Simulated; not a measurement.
# Rb: a test of stability by relaxation, part 2 of 3

Aim: for Rb, disturb the structure and relax it again and break the symmetry and see whether a relaxation comes back.

DFT PBE+D3(BJ), scalar-relativistic, plane waves, PAW. The steps go on from the part before.

### 8 Changing settings: mp_grid.shift [0.5, 0.5, 0.5]

Contents of input.yaml:

```yaml
crystal:
  lattice:
    - [0.0, -3.5065327232, -3.5065327232]
    - [0.0, 3.5065327232, -3.5065327232]
    - [7.0130654464, 0.0, 0.0]
  atoms:
    - { symbol: Rb, position: [0.5, 0.5, 0.5] }
    - { symbol: Rb, position: [0.0, 0.0, 0.0] }
basis:
  ecutwfc: 420
kpoints:
  mp_grid: { grid: [8, 8, 6], shift: [0.5, 0.5, 0.5] }
hamiltonian:
  xc: pbe
  dispersion: d3bj
scf:
  occupations: { method: gaussian, width: 0.15 }
output:
  forces: true
  eigenvalues: true
  stress: true
```

Run with:

```
> dft run input.yaml --threads 1 --pin off --max-ram 2560MiB --backend cpu --events-out ev --progress --plain --runs-dir out
```

What it wrote, cut to the lines that bear on the results:

```text
Warning: RAYON_NUM_THREADS=1 ignored (pool sized by the plan → 1); use --threads N
[...]
Pseudopotentials: kind: paw
Pseudopotential: Rb, paw, valence charge 9, recommended cutoff 420 eV (normal), Rb.paw
Functional definition: PBE
[...]
Crystal: 2 atoms, lattice volume = 172.462 Å³
Basis set: ecut = 420 eV, 3379 PW (Γ), exchange–correlation on 72×72×96 points (8 copies of the dense FFT grid, shifted against one another)
[...]
  atom   1  Rb     0.00000000     0.00000000     0.00000000
  atom   2  Rb    -0.00000000    -0.00000000     0.00000000
[...]
--- Stress (GPa, compression-positive) ---
        0.010102       0.000000       0.000000
        0.000000      -0.029733      -0.000000
        0.000000       0.000000      -0.029733
  P = ⅓ Tr σ = -0.0165 GPa (-0.165 kbar)
--- Band table (eV; the first three rows and the last of 30) ---
  k-point 0: bands = ["-26.6957", "-26.6897", "-10.8371", "-10.7773", "-10.7749", "-10.7418", "-10.7365", "-10.7349", "0.2177", "2.6998", "3.7673", "3.9718", "5.5853"]
[...]
```

It took 3.2 s on 1 thread of Arm Neoverse V2, shared host; peak memory 0.36 GiB.

| run | ending | energy change | pressure (GPa) | gap (eV) | force (eV/Å) | cycles | time |
| --- | --- | --- | --- | --- | --- | --- | --- |
| step 7 | converged | 0 | 0.0 | 0.00 | 0.00 | 7 | 5.5 s |
| variant | converged | -0.5 meV/atom | 0.0 | 0.00 | 0.00 | 7 | 3.2 s |

Changing the k-point mesh moves the energy by -0.5 meV/atom. Sampling errors of the energy have no fixed sign. Cost: 3.2 s against 5.5 s.

### 9 Breaking the symmetry

All atoms moved at random, sigma 0.05 Å a component. Displacements in the unstrained cell, with the mean shift removed:

| atom | ux (Å) | uy (Å) | uz (Å) |
| --- | --- | --- | --- |
| Rb1 | -0.015 | 0.031 | 0.032 |
| Rb2 | 0.015 | -0.031 | -0.032 |

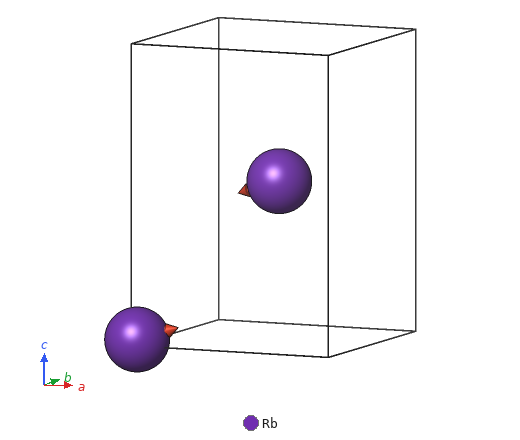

The displacements as arrows, enlarged. Each atom of the cell is drawn once.

### 10 Single point of the disturbed structure

Contents of input.yaml:

```yaml
crystal:
  lattice:
    - [0.0, -3.5065327232, -3.5065327232]
    - [0.0, 3.5065327232, -3.5065327232]
    - [7.0130654464, 0.0, 0.0]
  atoms:
    - { symbol: Rb, position: [0.490893955, 0.4998726922, 0.4979315174] }
    - { symbol: Rb, position: [0.009106045, 0.0001273078, 0.0020684826] }
basis:
  ecutwfc: 420
kpoints:
  mp_grid: { grid: [8, 8, 6] }
hamiltonian:
  xc: pbe
  dispersion: d3bj
scf:
  occupations: { method: gaussian, width: 0.15 }
output:
  forces: true
  stress: true
  eigenvalues: true
```

Run with:

```
> dft run input.yaml --threads 1 --pin off --max-ram 2560MiB --backend cpu --events-out ev --progress --plain --runs-dir out
```

What it wrote, cut to the lines that bear on the results:

```text
Warning: RAYON_NUM_THREADS=1 ignored (pool sized by the plan → 1); use --threads N
[...]
[... 3 set-up lines as earlier in the session ...]
[...]
Crystal: 2 atoms, lattice volume = 172.462 Å³
Basis set: ecut = 420 eV, 3379 PW (Γ), exchange–correlation on 72×72×96 points (8 copies of the dense FFT grid, shifted against one another)
[...]
  atom   1  Rb     0.01326716    -0.01227971    -0.01262927
  atom   2  Rb    -0.01326716     0.01227971     0.01262927
[...]
--- Stress (GPa, compression-positive) ---
       -0.018283      -0.001123      -0.001152
       -0.001123      -0.004877      -0.002013
       -0.001152      -0.002013      -0.004831
  P = ⅓ Tr σ = -0.0093 GPa (-0.093 kbar)
--- Band table (eV; the first three rows and the last of 196) ---
  k-point 0: bands = ["-26.6963", "-26.6897", "-10.8418", "-10.7758", "-10.7755", "-10.7344", "-10.7342", "-10.7342", "0.1294", "2.7743", "3.6521", "3.9783", "5.8009"]
[...]
```

It took 19 s on 1 thread of Arm Neoverse V2, shared host; peak memory 0.61 GiB.

### 11 Relaxation of the disturbed structure

Edit input.yaml of step 10 so:

```diff
@@ -21 +21,6 @@
   eigenvalues: true
+relax:
+  adjacent_minimum: "off"
+  f_tol: 0.01
+  max_steps: 80
+  cell: { stress_tol: 0.1 }
```

Run with:

```
> dft run input.yaml --threads 1 --pin off --max-ram 2560MiB --backend cpu --events-out ev --progress --plain --runs-dir out
```

What it wrote, cut to the lines that bear on the results:

```text
Warning: RAYON_NUM_THREADS=1 ignored (pool sized by the plan → 1); use --threads N
[...]
[... 3 set-up lines as earlier in the session ...]
[...]
Crystal: 2 atoms, lattice volume = 172.462 Å³
Basis set: ecut = 420 eV, 3379 PW (Γ), exchange–correlation on 72×72×96 points (8 copies of the dense FFT grid, shifted against one another)
[...]
  cell:  # Å, volume = 171.8907 Å³
    - [-8.627841632518871e-6, -3.5065241774784504, -3.5065356554733853]
    - [1.6633646771556772e-6, 3.5068688528439873, -3.5068803308389223]
    - [6.989152931964345, 1.0291206309674548e-5, 6.964476955363194e-6]
  atoms:
    - { symbol: Rb, position: [0.5005875198606778, 0.5000081415154475, 0.4998595819920495] }
    - { symbol: Rb, position: [-0.000587519860677756, -8.14151544738771e-6, 0.00014041800795049528] }
```

Wall time 94 s (1 thread of Arm Neoverse V2, shared host); peak memory 0.67 GiB.

Step by step:

| step | energy from step 1 (eV/cell) | largest force component (eV/Å) | pressure (GPa) | volume (Å³) |
| --- | --- | --- | --- | --- |
| 1 | 0.0000 | 0.0133 | -0.01 | 172.46 |
| 2 | -0.0002 | 0.0112 | -0.01 | 172.41 |
| 3 | -0.0010 | 0.0009 | 0.00 | 171.89 |
| 4 | -0.0010 | 0.0009 | 0.00 | 171.89 |

Step 1 is the start. Step 4 repeats the geometry before it on a plane-wave basis chosen anew for that cell, so its energy need not be comparable with the rows above.

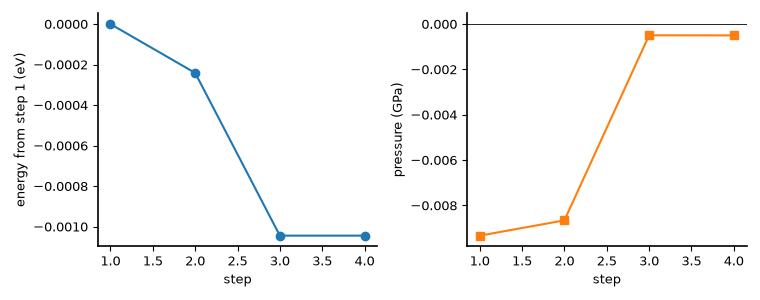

Energy and pressure along the relaxation.

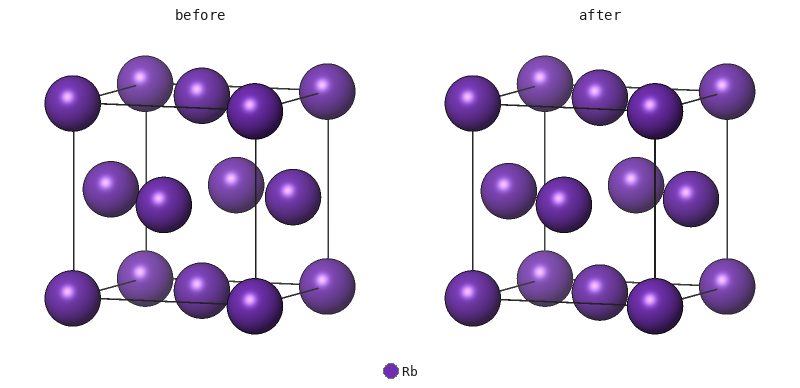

The structure before (left) and after (right) the relaxation, drawn at the same scale. The change is too small to see at this scale.

|  | before | after | change |
| --- | --- | --- | --- |
| a (Å) | 4.959 | 4.959 | 0.0 % |
| b (Å) | 4.959 | 4.959 | 0.0 % |
| c (Å) | 7.013 | 6.989 | -0.3 % |
| volume (Å³/atom) | 86.23 | 85.95 | -0.3 % |
| shortest distance (Å) | 4.893 | 4.946 | +1.1 % |
| space group (0.01 Å) | P2_1/m | Pmmn | changed |

### 12 Variant: xc_grid 2, occupations.width 0.001

Contents of input.yaml:

```yaml
crystal:
  lattice:
    - [-8.6278e-06, -3.5065241775, -3.5065356555]
    - [1.6634e-06, 3.5068688528, -3.5068803308]
    - [6.989152932, 1.02912e-05, 6.9645e-06]
  atoms:
    - { symbol: Rb, position: [0.5005875199, 0.5000081415, 0.499859582] }
    - { symbol: Rb, position: [-0.0005875199, -8.1415e-06, 0.000140418] }
basis:
  ecutwfc: 420
  xc_grid: 2
kpoints:
  mp_grid: { grid: [8, 8, 6] }
hamiltonian:
  xc: pbe
  dispersion: d3bj
scf:
  occupations: { method: gaussian, width: 0.001 }
output:
  forces: true
  eigenvalues: true
  stress: true
```

Run with:

```
> dft run input.yaml --threads 1 --pin off --max-ram 2560MiB --backend cpu --events-out ev --progress --plain --runs-dir out
```

What it wrote, cut to the lines that bear on the results:

```text
Warning: the atoms were moved onto the symmetric positions of the space group found under crystal.symmetry.tolerance 1.0e-5 (fractional; no operation is sought that the atoms, as they stand in a round, miss by more than twice it, and no atom is moved by as much as it), and the run uses [...]
Warning: RAYON_NUM_THREADS=1 ignored (pool sized by the plan → 1); use --threads N
[...]
[... 3 set-up lines as earlier in the session ...]
[...]
Crystal: 2 atoms, lattice volume = 171.891 Å³
[...]
E sigma→0 (E₀):  -6534.907843 eV
Entropy (-TS):   -0.000016 eV (-0.008 meV/atom)
Fermi energy:    2.193137 eV
[...]
--- Forces (eV/Å), atoms counted from 1 ---
  atom   1  Rb     0.00092291     0.00083743     0.00083743
  atom   2  Rb    -0.00092291    -0.00083743    -0.00083743
[...]
--- Stress (GPa, compression-positive) ---
       -0.032808       0.000086       0.000086
        0.000086       0.007599       0.000103
        0.000086       0.000103       0.007599
  P = ⅓ Tr σ = -0.0059 GPa (-0.059 kbar)
--- Band table (eV; the first three rows and the last of 130) ---
  k-point 0: bands = ["-26.6797", "-26.6730", "-10.8258", "-10.7596", "-10.7596", "-10.7174", "-10.7173", "-10.7173", "0.1395", "2.7941", "3.6866", "3.9842", "5.8258"]
[...]
```

Run time: 14 s. Hardware: 1 thread of Arm Neoverse V2, shared host; peak memory 0.51 GiB.

| run | ending | energy change | pressure (GPa) | gap (eV) | force (eV/Å) | cycles | time |
| --- | --- | --- | --- | --- | --- | --- | --- |
| step 11 | converged | 0 | 0.0 | 0.00 | 0.00 | - | 94 s |
| variant | converged | -0.2 meV/atom (σ→0) | 0.0 | 0.00 | 0.00 | 6 | 14 s |

Changing the smearing leaves the energy as it was (-0.2 meV/atom).

### 13 Breaking the symmetry

Cell sheared at random, sigma 0.03. Displacements in the unstrained cell, with the mean shift removed:

| atom | ux (Å) | uy (Å) | uz (Å) |
| --- | --- | --- | --- |
| Rb1 | 0.000 | 0.000 | 0.000 |

Strain (xx, yy, zz, yz, xz, xy; engineering shear): (-0.0183, -0.0038, 0.0220, 0.0451, -0.0178, 0.0001).

### 14 Single point of the disturbed structure

Contents of input.yaml:

```yaml
crystal:
  lattice:
    - [-0.0311237115, 3.5725078763, 3.6628297682]
    - [3.4112965549, 0.0792431736, 3.5524628831]
    - [3.4426380036, 3.4934824399, 0.0479017249]
  atoms:
    - { symbol: Rb, position: [0.0, 0.0, 0.0] }
basis:
  ecutwfc: 420
kpoints:
  mp_grid: { grid: [8, 8, 8] }
hamiltonian:
  xc: pbe
  dispersion: d3bj
scf:
  occupations: { method: gaussian, width: 0.15 }
output:
  forces: true
  stress: true
  eigenvalues: true
```

Run with:

```
> dft run input.yaml --threads 1 --pin off --max-ram 2560MiB --backend cpu --events-out ev --progress --plain --runs-dir out
```

What it wrote, cut to the lines that bear on the results:

```text
Warning: RAYON_NUM_THREADS=1 ignored (pool sized by the plan → 1); use --threads N
[...]
[... 3 set-up lines as earlier in the session ...]
[...]
Crystal: 1 atoms, lattice volume = 86.145 Å³
Basis set: ecut = 420 eV, 1695 PW (Γ), exchange–correlation on 72×72×72 points (8 copies of the dense FFT grid, shifted against one another)
[...]
Fermi energy:    2.151992 eV
[...]
--- Forces (eV/Å), atoms counted from 1 ---
  atom   1  Rb     0.00000000     0.00000000     0.00000000
[...]
--- Stress (GPa, compression-positive) ---
        0.005621       0.003147       0.036287
        0.003147       0.005323      -0.092633
        0.036287      -0.092633      -0.006250
  P = ⅓ Tr σ = 0.0016 GPa (0.016 kbar)
--- Band table (eV; the first three rows and the last of 260) ---
  k-point 0: bands = ["-26.6929", "-10.7329", "-10.7302", "-10.7284", "0.1325", "5.6130", "5.8652", "5.9777", "7.0707"]
[...]
```

It took 9.4 s on 1 thread of Arm Neoverse V2, shared host; peak memory 0.47 GiB.

(Part 2 of 3 ends here.)
